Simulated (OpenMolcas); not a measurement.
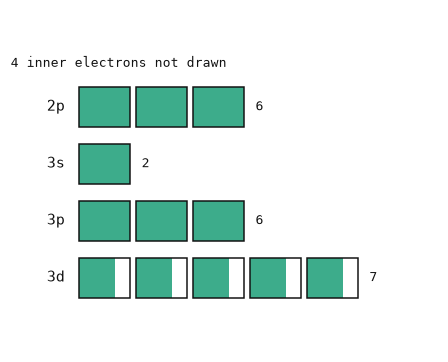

The outer shells of the leading configuration of the lowest level: a box for each of the 2l + 1 orbitals, shaded by the share of the shell that is filled, with the electron count at the right.

Multiconfigurational calculation for Fe⁺ (part 1 of 2)

System: Fe⁺.
Method: state-averaged CASSCF, active space 7 electrons in the shell 3d, basis ANO-R3, X2C scalar Hamiltonian, spin-orbit coupling by RASSI with atomic mean-field integrals (OpenMolcas).

## The input
```
&GATEWAY
Coord
1

Fe 0.0 0.0 0.0
Basis=ANO-R3
Group=XYZ
NoMove
AngMom=0.0 0.0 0.0
AMFI
&SEWARD
&RASSCF
FileOrb=start.orb
Symmetry=1
Spin=4
nActEl=7 0 0
Inactive=3 6
Ras2=5 0
CIRoot=10 10 1
SDav=10
CIMx=300
Iter=120 100
PrWF=0.3
OrbListing=Nothing
MaxOrb=0
Atom
>>> COPY $Project.JobIph JOB001
&RASSCF
FileOrb=start.orb
Symmetry=1
Spin=2
nActEl=7 0 0
Inactive=3 6
Ras2=5 0
CIRoot=40 40 1
SDav=40
CIMx=300
Iter=120 100
PrWF=0.3
OrbListing=Nothing
MaxOrb=0
Atom
>>> COPY $Project.JobIph JOB002
&RASSI
NrOfJobIphs=2 10 40
1 2 3 4 5 6 7 8 9 10
1 2 3 4 5 6 7 8 9 10 11 12 13 14 15 16 17 18 19 20 21 22 23 24 25 26 27
28 29 30 31 32 33 34 35 36 37 38 39 40
IphNames
JOB001
JOB002
EJob
SpinOrbit
DIPRint=1.0
SOCoupling=1000.0
Subsets=2
MEES
Property=10
'ANGMOM' 1 'ANGMOM' 2 'ANGMOM' 3 'MLTPL  1' 1 'MLTPL  1' 2 'MLTPL  1' 3
'AMFI' 1 'AMFI' 2 'AMFI' 3 'MLTPL  2' 6
SOProperty=3
'ANGMOM' 1 'ANGMOM' 2 'ANGMOM' 3
```

The file start.orb holds starting orbitals from an earlier step. A driver script formed the levels outside the program, from RASSI's spin-orbit matrix and the active-space energies, averaged over the components of each term or state.

Hardware: 1 CPU thread, shared host.

## The program's output (extracts)
```
--- SEWARD ---
Basis set label: FE.ANO-R...7S5P5D3F2G1H.

      Electronic valence basis set:
      ------------------
      Associated Effective Charge  26.000000 au
      Associated Actual Charge     26.000000 au
      Nuclear Model: Finite nucleus - Gaussian distribution
        Gaussian exponent, Xi/bohr**(-2):  2.95784E+08

      Shell  nPrim  nBasis  Cartesian Spherical Contaminant
         s      20       7        X
         p      12       5        X
         d       9       5                 X
         f       5       3                 X
         g       4       2                 X
         h       3       1                 X
                  Relativistic X2C integrals
                  Atomic mean-field integrals
--- RASSCF ---
Wave function specifications:
      -----------------------------

      Number of closed shell electrons          18
      Number of electrons in active shells       7
      Max number of holes in RAS1 space          0
      Max nr of electrons in RAS3 space          0
      Number of inactive orbitals                9
      Number of active orbitals                  5
      Number of secondary orbitals              83
      Spin quantum number                      1.5
      State symmetry                             1
Orbital specifications:
      -----------------------

      Symmetry species                           1   2
                                                ag  au
      Frozen orbitals                            0   0
      Inactive orbitals                          3   6
      Active orbitals                            5   0
      RAS1 orbitals                              0   0
      RAS2 orbitals                              5   0
      RAS3 orbitals                              0   0
      Secondary orbitals                        42  41
      Deleted orbitals                           0   0
      Number of basis functions                 50  47
      Number of CSFs                            10
      Number of root(s) required                10
      Iter CI   SX   CI       RASSCF       Energy    max ROT     max BLB   max BLB  Level Ln srch  Step   QN
          iter iter root      energy       change     param      element    value   shift minimum  type update
 Nr of preliminary CI iterations:   1
      Total energies have been shifted. Add                -1000.00 au
        1   1   13    0  -270.97685032    0.00E+00  -1.16E-01*   7  16 1 -1.92E-01*  0.00   0.00    SX    NO
        2   1   12    0  -270.95527804    2.16E-02* -1.11E-01*   4   7 2  2.42E-01*  0.00   0.00    SX    NO
        3   1   13    0  -270.95838432   -3.11E-03*  1.17E-01*   6   9 2 -2.41E-01*  0.00   0.00    SX    NO
        4   1   12    0  -270.93469923    2.37E-02*  1.20E-01*   6   9 2  2.70E-01*  0.00   0.00    SX    NO
        5   1   13    0  -270.94547446   -1.08E-02*  7.82E-02    3  11 1 -2.64E-01*  0.00   0.51    SX   YES
        6   1   12    0  -271.02334518   -7.79E-02*  2.16E-02    6  15 1  8.09E-02*  0.00   0.76    QN   YES
        7   1   11    0  -271.03340091   -1.01E-02* -2.59E-03    3  11 1  7.27E-03*  0.00   1.10    QN   YES
        8   1   10    0  -271.03348989   -8.90E-05* -2.76E-04    5  14 1 -6.41E-04*  0.00   0.91    QN   YES
        9   1    8    0  -271.03349092   -1.03E-06* -1.11E-05    1  13 2  6.29E-05   0.00   0.98    QN   YES
       10   1    3    0  -271.03349092   -1.98E-09  -3.89E-07    3  12 1 -7.72E-06   0.00   0.95    QN   YES
      Convergence after 10 iterations
       11   1    3    0  -271.03349092   -1.93E-11  -3.89E-07    3  11 1  8.08E-07   0.00   0.95    QN   YES
      Natural orbitals and occupation numbers for root  1
      sym 1:   1.080701   1.000000   1.919299   1.919299   1.080701
      Natural orbitals and occupation numbers for root  2
      sym 1:   1.000000   1.933046   1.933046   1.066954   1.066954
      Natural orbitals and occupation numbers for root  3
      sym 1:   1.934195   1.065805   1.000000   1.934195   1.065805
::    RASSCF root number  1 Total energy:  -1271.05527158
::    RASSCF root number  2 Total energy:  -1271.05527158
::    RASSCF root number  3 Total energy:  -1271.05527158
::    RASSCF root number  4 Total energy:  -1271.05527158
::    RASSCF root number  5 Total energy:  -1271.05527158
::    RASSCF root number  6 Total energy:  -1271.05527158
::    RASSCF root number  7 Total energy:  -1271.05527158
::    RASSCF root number  8 Total energy:  -1270.98266938
::    RASSCF root number  9 Total energy:  -1270.98266938
::    RASSCF root number 10 Total energy:  -1270.98266938
--- RASSCF ---
Wave function specifications:
      -----------------------------

      Number of closed shell electrons          18
      Number of electrons in active shells       7
      Max number of holes in RAS1 space          0
      Max nr of electrons in RAS3 space          0
      Number of inactive orbitals                9
      Number of active orbitals                  5
      Number of secondary orbitals              83
      Spin quantum number                      0.5
      State symmetry                             1
Orbital specifications:
      -----------------------

      Symmetry species                           1   2
                                                ag  au
      Frozen orbitals                            0   0
      Inactive orbitals                          3   6
      Active orbitals                            5   0
      RAS1 orbitals                              0   0
      RAS2 orbitals                              5   0
      RAS3 orbitals                              0   0
      Secondary orbitals                        42  41
      Deleted orbitals                           0   0
      Number of basis functions                 50  47
      Number of CSFs                            40
      Number of root(s) required                40
      Iter CI   SX   CI       RASSCF       Energy    max ROT     max BLB   max BLB  Level Ln srch  Step   QN
          iter iter root      energy       change     param      element    value   shift minimum  type update
 Nr of preliminary CI iterations:   1
      Total energies have been shifted. Add                -1000.00 au
        1   1    6    0  -270.92933725    0.00E+00  -7.73E-03    4  13 1 -1.05E-02*  0.00   0.00    SX    NO
        2   1   12    0  -270.92942168   -8.44E-05*  6.97E-03    3  11 1  1.64E-02*  0.00   0.00    SX    NO
        3   1   12    0  -270.92920742    2.14E-04*  9.01E-03    3  11 1 -1.91E-02*  0.00   0.00    SX    NO
        4   1   12    0  -270.92882218    3.85E-04*  1.13E-02    3  11 1  2.50E-02*  0.00   0.00    SX    NO
        5   1   12    0  -270.92826350    5.59E-04* -9.51E-03    3  11 1 -3.15E-02*  0.00   0.44    SX   YES
        6   1   12    0  -270.92940955   -1.15E-03*  3.07E-03    3  11 1  1.56E-02*  0.00   0.67    QN   YES
        7   1   10    0  -270.92979712   -3.88E-04*  1.67E-04    3  11 1  5.42E-04*  0.00   1.04    QN   YES
        8   1    8    0  -270.92979784   -7.21E-07* -5.93E-06    4  13 2  2.94E-05   0.00   0.98    QN   YES
        9   1    4    0  -270.92979784   -9.41E-10  -2.87E-07    3  13 2  3.29E-06   0.00   0.96    QN   YES
      Convergence after  9 iterations
       10   1    4    0  -270.92979784   -1.02E-11  -2.87E-07    3  13 2 -2.69E-07   0.00   0.96    QN   YES
      Natural orbitals and occupation numbers for root  1
      sym 1:   1.523288   1.477712   1.301074   1.385308   1.312618
      Natural orbitals and occupation numbers for root  2
      sym 1:   1.555641   1.284398   1.411081   1.327883   1.420997
      Natural orbitals and occupation numbers for root  3
      sym 1:   1.321969   1.469499   1.291348   1.369947   1.547237
::    RASSCF root number  1 Total energy:  -1270.98294846
::    RASSCF root number  2 Total energy:  -1270.98294846
::    RASSCF root number  3 Total energy:  -1270.98294846
::    RASSCF root number  4 Total energy:  -1270.98294846
::    RASSCF root number  5 Total energy:  -1270.98294846
::    RASSCF root number  6 Total energy:  -1270.98294846
::    RASSCF root number  7 Total energy:  -1270.98294846
::    RASSCF root number  8 Total energy:  -1270.98294846
::    RASSCF root number  9 Total energy:  -1270.98294846
::    RASSCF root number 10 Total energy:  -1270.95894652
::    RASSCF root number 11 Total energy:  -1270.95894652
::    RASSCF root number 12 Total energy:  -1270.95894652
::    RASSCF root number 13 Total energy:  -1270.95894652
::    RASSCF root number 14 Total energy:  -1270.95894652
::    RASSCF root number 15 Total energy:  -1270.95894652
::    RASSCF root number 16 Total energy:  -1270.95894652
::    RASSCF root number 17 Total energy:  -1270.95894652
::    RASSCF root number 18 Total energy:  -1270.95894652
::    RASSCF root number 19 Total energy:  -1270.95894652
::    RASSCF root number 20 Total energy:  -1270.95894652
::    RASSCF root number 21 Total energy:  -1270.95894652
::    RASSCF root number 22 Total energy:  -1270.95894652
::    RASSCF root number 23 Total energy:  -1270.95894652
::    RASSCF root number 24 Total energy:  -1270.95079981
::    RASSCF root number 25 Total energy:  -1270.95079981
::    RASSCF root number 26 Total energy:  -1270.95079981
::    RASSCF root number 27 Total energy:  -1270.95079981
::    RASSCF root number 28 Total energy:  -1270.95079981
::    RASSCF root number 29 Total energy:  -1270.88694069
::    RASSCF root number 30 Total energy:  -1270.88694069
```

(Continued in part 2.) Outcome of the run: converged.

Time and hardware: the OpenMolcas run behind this took 7.9 s of wall time on one thread (processor not recorded).
